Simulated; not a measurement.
# GaN (F-43m): O_i (void), q = −2, part 2 of 2

One charge state (−2) of a interstitial in GaN (F-43m), run in a cell of 54 host atoms with 1 O put in.

Plane-wave PAW DFT, r2SCAN; relaxation and single points of a defect supercell at fixed charge in a uniform background.

So far: Starting point; Relaxing the atoms, r2SCAN.

## Step 2: Relaxing the atoms, r2SCAN (continued)

Level of this step: plane-wave PAW DFT, r2SCAN; relaxation of all atoms of a defect supercell at fixed charge in a uniform background; PAW set soft_1.

Step by step:

| step | energy less that of the first step (eV) | largest force component (eV/Å) |
| --- | --- | --- |
| 1 | 0.0000 | 5.6091 |
| 2 | -3.4968 | 2.3476 |
| 3 | -4.2069 | 0.2059 |
| 4 | -4.2132 | 0.0217 |
| 5 | -4.2134 | 0.0013 |

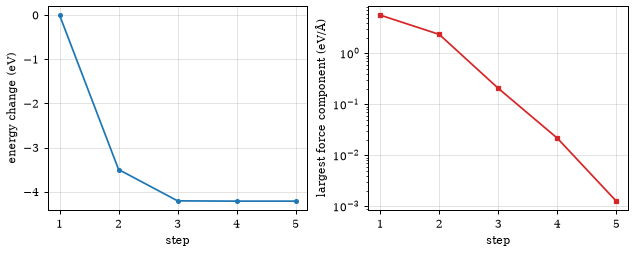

Energy and largest force along the relaxation.

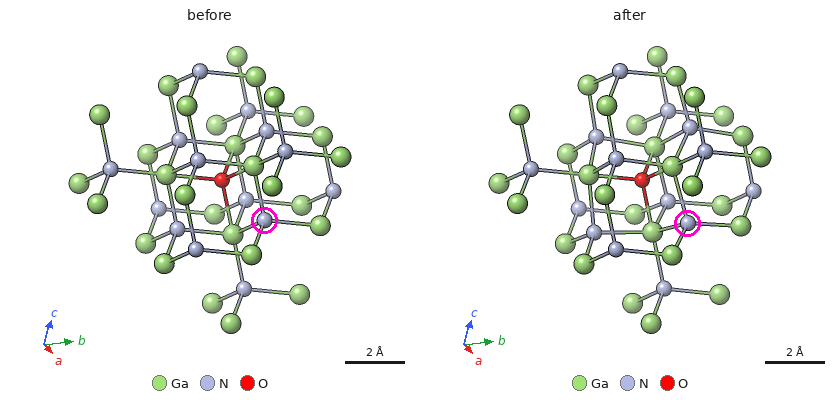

Before and after: the atoms that start within 5 Å of the centre. N30, which moves most, is ringed if it is among them.

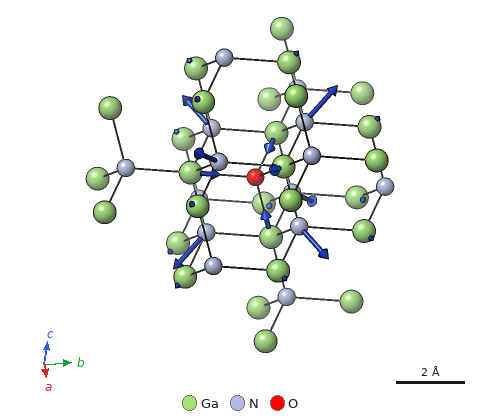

Displacements in the relaxation from the typed sites near the centre, exaggerated, the mean shift taken out; the longest in the cell stands for 0.17 Å.

The atoms that moved most (Å, from the sites as typed, ahead of the random displacement, the mean shift of all atoms taken out):

| atom | dx | dy | dz | length |
| --- | --- | --- | --- | --- |
| N30 | 0.000 | 0.000 | 0.167 | 0.167 |
| N8 | 0.167 | 0.000 | 0.000 | 0.167 |
| N20 | 0.000 | 0.167 | 0.000 | 0.167 |
| N12 | 0.000 | -0.167 | 0.000 | 0.167 |
| N2 | 0.000 | 0.000 | -0.167 | 0.167 |
| N24 | -0.167 | 0.000 | 0.000 | 0.167 |
| Ga25 | -0.048 | -0.048 | -0.048 | 0.084 |
| Ga7 | -0.048 | 0.048 | 0.048 | 0.084 |

The largest force component ends at 0.0013 eV/Å, within the tolerance of 0.02 eV/Å. The energy fell by 4.21 eV, counted from the randomly displaced start.

Neighbours of O55 at the end:

| atom | distance (Å) |
| --- | --- |
| Ga7 | 1.864 |
| Ga29 | 1.864 |
| Ga25 | 1.864 |
| Ga19 | 1.864 |
| N12 | 2.416 |
| N24 | 2.416 |
| N2 | 2.416 |
| N30 | 2.417 |
| N8 | 2.417 |
| N20 | 2.417 |

## Step 3: Levels and charges at this geometry

This run also reports how far each state near the gap is spread.

Contents of qm2.point/input.yaml:

```yaml
crystal:
  checkpoint: "../qm2.relax.run"
  host: checkpoint
total_charge: -2
basis:
  ecutwfc: 500
  xc_grid: 2
hamiltonian:
  xc: r2scan
  pseudopotentials: { kind: paw, paw: { folder: soft_1 } }
kpoints:
  mp_grid: { grid: [2, 2, 2], shift: [0.5, 0.5, 0.5] }
scf:
  occupations: { method: fixed }
  max_iter: 100
output:
  forces: true
  eigenvalues: true
  charged_corrections:
    epsilon: 6.0
    static_epsilon: 10.56
    defect_position: [0.25, 0.25, 0.916667]
  eigenstates: { localisation: true }
  populations: true
  band_densities: [{ bands: [v1, v1] }, { bands: [c1, c1] }]
  write_density: true
  write_potential: true
  volumetric_format: npy
checkpoint:
  read: "../qm2.relax.run"
  write: "../qm2.point.run"
  compress: false
  write_wavefunctions: false
  write_every: 100000
```

Run with:

```
dft run input.yaml --threads 4 --pin off --max-ram 7536MiB --backend cpu --events-out ev --progress --plain --runs-dir out
```

Numbers of over 12 decimals in the logs are rounded to 6 here.

The program printed:

```text
[...]
Warning: the atoms were moved onto the symmetric positions of the space group found under crystal.symmetry.tolerance 1.0e-5 (fractional; [...]
Warning: at least one further symmetry operation maps every atom of the structure, as the run holds it, onto an atom to within 3.49e-5 (fractional), and is not used: no operation is sought that the atoms, as the run holds them, miss by more than 2.00e-5, [...]
Warning: checkpoint.read: the run can stay near the saved state's solution: 49 site(s) moved relative to the saved geometry (max |Δs| = 5.358e-6 fractional); [...]
crystal.checkpoint: the structure is that of <dir>, a `relax` run, at its step 5: its result, under r2scan at a charge of -2 e; 55 atoms read, 0 with a starting moment; crystal.structure_sha256 for this input is
[...]
Crystal: 55 atoms, lattice volume = 614.353 Å³
Basis set: ecut = 500 eV, 15593 PW (Γ), exchange–correlation on 144×144×144 points (8 copies of the dense FFT grid, shifted against one another)
Bands: 302, of which v1, the nominal top of the filled ones, is band 247 counted from 1 (246 counted from 0)
Symmetry: 1 space group operations
k-points: 4 of 8 (time reversal used)
[...]
SCF iter   2: F=-113303.836309 eV  HF=-113303.836309 eV  |F-HF|=2.53e-9  |Δ(HF+E_count)|=   5.82e-8  Δρ=3.68e-6  dr2=3.69e-8  dr2_τ=7.24e-10  ethr=2.02e-11  ⟨swp⟩=13.5  Hψ=9159  notcnv=0
SCF 1 converged in 2 iterations: F = -113303.836309 eV  dr2 = 3.69e-8
[...]
SCF converged after 2 iterations
Free energy (F): -113303.836309 eV
[...]
Internal energy: -113303.836309 eV  (E = F + TS)
E sigma→0 (E₀):  -113303.836309 eV
Fermi energy:    10.145095 eV
[...]
--- Forces (eV/Å), atoms counted from 1 ---
  atom   1  Ga    -0.00027541    -0.00025509    -0.00048861
  atom   2  N     -0.00017408     0.00014294    -0.00107386
  [... 4 atoms left out ...]
  atom   7  Ga     0.00056940    -0.00050745    -0.00049282
  atom   8  N      0.00095908     0.00024435     0.00006646
  [... 10 atoms left out ...]
  atom  19  Ga    -0.00043653     0.00051431    -0.00044332
  atom  20  N     -0.00003437     0.00095065     0.00002057
  [... 3 atoms left out ...]
  atom  24  N     -0.00106729     0.00011043    -0.00009092
  atom  25  Ga     0.00036478     0.00033743     0.00035534
  [... 3 atoms left out ...]
  atom  29  Ga    -0.00048245    -0.00048540     0.00055629
  atom  30  N     -0.00002416     0.00020903     0.00096275
  [... 24 atoms left out ...]
  atom  55  O      0.00046990     0.00011436     0.00037057
  max |Σ_I F_I| component: 4.87e-3 eV/Å
--- Charged-cell corrections in eV (Makov–Payne, q = -2.000 e, ε = 6.000 of the electrons, 10.560 with the ions) ---
[...]
E_corr1          = +1.630788  (monopole, q²α_M/2εL)
  F Makov-Payne    = n/a  (the rows are of the electrons' constant alone; dft place-levels tells what screens the charge)
[...]
--- Band table (eV) ---
[...]
[... further k-points left out ...]
--- Löwdin populations: 55 sites ---
  site symbol       q [e]
     0     Ga     12.1942
     1      N      5.8409
  [... 4 atoms left out ...]
     6     Ga     12.1310
     7      N      5.8408
  [... 10 atoms left out ...]
    18     Ga     12.1310
    19      N      5.8408
  [... 3 atoms left out ...]
    23      N      5.8409
    24     Ga     12.1312
  [... 3 atoms left out ...]
    28     Ga     12.1310
    29      N      5.8408
  [... 24 atoms left out ...]
    54      O      6.7750
  spilling = 0.001811 (of n_electrons = 494.000000)
--- Band densities, each state counted as filled ---
  window                                       electrons  max residual (eV)  cut levels
  bands: [v1, v1]                               2.000000             3.4e-9           1
  bands: [c1, c1]                               2.000000             7.1e-5           0
```

The job ended after 2.2 min (4 threads of Arm Neoverse N1, shared host; peak memory 4.3 GiB).

From eigenstates.tsv, first k-point; energies on the run's zero. The participation number counts the atoms that a state is spread over, of 55; bands count from 0.

| spin | band | energy (eV) | occupation | participation | largest share on | share |
| --- | --- | --- | --- | --- | --- | --- |
| both | 241 | 9.101 | 2.00 | 29.8 | N8 | 0.08 |
| both | 242 | 9.554 | 2.00 | 25.8 | N32 | 0.09 |
| both | 243 | 9.554 | 2.00 | 25.8 | N44 | 0.09 |
| both | 244 | 9.752 | 2.00 | 7.9 | O55 | 0.31 |
| both | 245 | 10.081 | 2.00 | 8.7 | O55 | 0.27 |
| both | 246 | 10.081 | 2.00 | 8.7 | O55 | 0.27 |
| both | 247 | 12.431 | 0.00 | 52.5 | N4 | 0.02 |
| both | 248 | 14.165 | 0.00 | 50.3 | Ga5 | 0.03 |
| both | 249 | 14.229 | 0.00 | 50.0 | Ga5 | 0.03 |
| both | 250 | 14.229 | 0.00 | 50.0 | Ga5 | 0.03 |
| both | 251 | 14.254 | 0.00 | 44.1 | Ga51 | 0.05 |

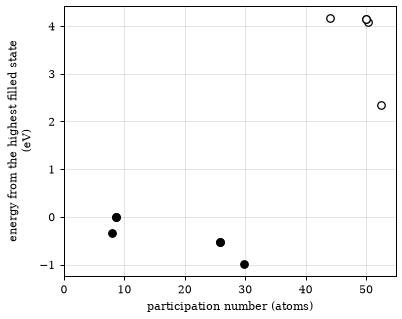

States next to the filling edge at the first k-point: energy against spread. Filled marks are occupied, open marks empty.

Under r2SCAN at the first k-point of a 2×2×2 shifted mesh, the highest filled state is spread over 9 of 55 atoms, and the lowest empty one, 2.35 eV above it, is spread over 52 of 55 atoms.

Löwdin populations of the atoms near the centre, and their excess over far atoms of the same element, which can also hold differences between inequivalent host sites (the log counts sites from 0):

| atom | distance from the centre (Å) | electrons | excess |
| --- | --- | --- | --- |
| O55 | 0.01 | 6.775 | - |
| Ga19 | 1.86 | 12.131 | -0.057 |
| Ga25 | 1.86 | 12.131 | -0.057 |
| Ga29 | 1.87 | 12.131 | -0.057 |
| Ga7 | 1.87 | 12.131 | -0.057 |
| N20 | 2.41 | 5.841 | 0.012 |
| N24 | 2.41 | 5.841 | 0.013 |
| N2 | 2.42 | 5.841 | 0.013 |

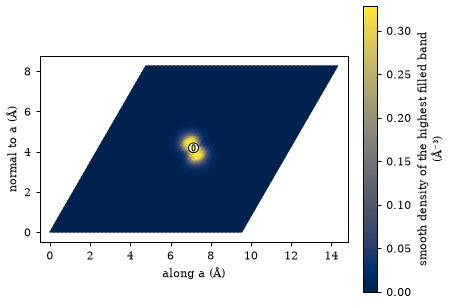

Smooth density of the highest filled band in the ac plane at fractional y = 0.250, through the centre, with atoms of O within 0.45 Å of it.

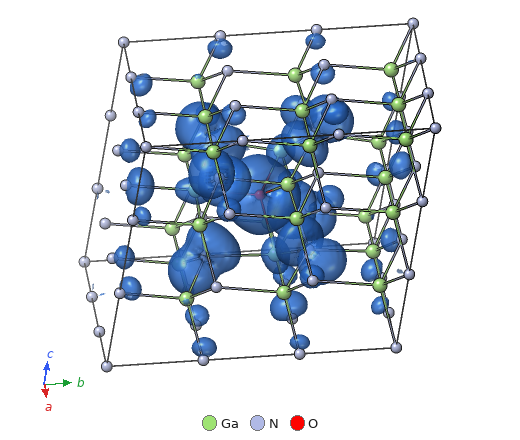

Surface of smooth density of the highest filled band = 0.012 Å⁻³, which holds about 70 % of the integral of its size. Bonds to atoms that aren't drawn are left out.

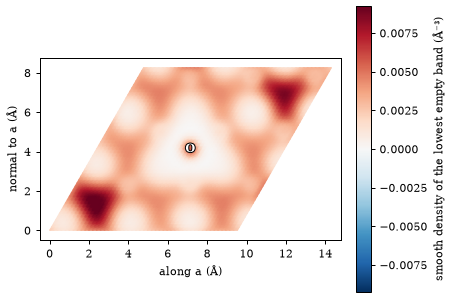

Smooth density of the lowest empty band in the ac plane at fractional y = 0.250, through the centre, with atoms of O within 0.45 Å of it.

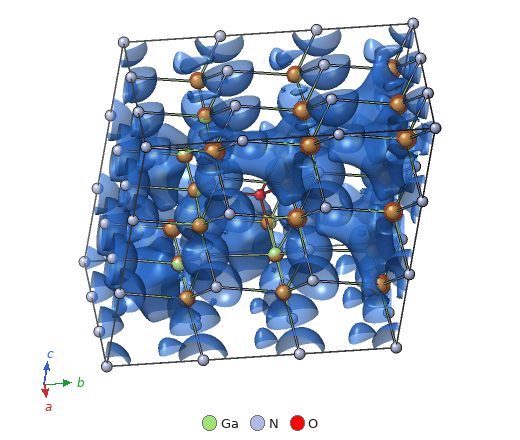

Surfaces of smooth density of the lowest empty band = ±0.0052 Å⁻³, which hold about 50 % of the integral of its size. The two colours are the two signs. Bonds to atoms that aren't drawn are left out.

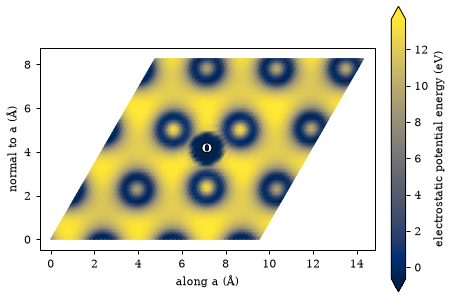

Electrostatic potential energy in the ac plane at fractional y = 0.250, through the centre, with atoms of O within 0.45 Å of it. With pseudopotentials it is smooth inside the atoms' cores, unlike the true potential.

From the caveats of place-levels on the r2SCAN run of this state at a 2×2×2 shifted mesh, each cut to its opening words:

- charge −2: it parts from the run at its places by a charge that spreads by about 1.8 Å along one vector (1.3 Å or more is wide), by its potential at epsilon 6, taken for [...]
- charge −2: its alignment with the host at atomic sites is doubtful: the mean over the far sites moves by +0.0671 eV from their farther parts to their nearer, more than [...]

## Step 4: Outcome

```json
{
  "charge": "−2",
  "total moment": "none, the run has no spin polarisation",
  "energy gained in the first finished relaxation of this state as set up": "4.21 eV, from the start as set up",
  "largest displacement from the places given at the start": "0.17 Å",
  "neighbours of O55": "Ga 1.86, Ga 1.86, Ga 1.86, Ga 1.86, N 2.42, N 2.42, N 2.42, N 2.42, N 2.42, N 2.42 Å",
  "highest filled state at the first k-point": "spread over 9 of 55 atoms",
  "lowest empty state at the first k-point": "2.35 eV above it, spread over 52 of 55 atoms"
}
```

**Reading.** At charge −2 the cell relaxes by 4.21 eV from its start (a figure that depends in part on that start) in its first finished relaxation; after the last one (r2SCAN) atoms stand up to 0.17 Å from the places given at the start; at the first k-point the highest filled state is spread over 9 of 55 atoms and the lowest empty one lies 2.35 eV above it. place-levels (r2SCAN) holds charge −2 at 0 μB, and puts (−1/−2) at 1.33 eV (no change of the lowest state) above the valence top, with a gap of 2.17 eV. The energy fell by 4.213 eV from the randomly displaced start; against the sites as typed, N30 ends farthest off, by 0.17 Å, once the mean shift is taken out. Against a neutral run at the same places, place-levels reads the difference in charge as wide (1.79 Å where it is widest against the cell, wide from 1.35 Å); the carrier so read can be that of either run. Limits: r2SCAN makes the gap too small and tends to spread out bound carriers.

[Logs are printed without paths, hosts, clocks, repeated set-up lines and the standing remarks that a program may print on its own settings, such as how far it seeks lower states.]

[Hosts, paths, dates, database ids (printed as entryN), source tags and the programs' standing remarks are cut or masked in the printed files.]

[A defect's name tells the site on which it was built; relaxed atoms can leave that site.]

[For some hosts the program warned that the k-mesh of the response run may be too coarse for force constants and the static dielectric constant; such warnings are not shown here.]
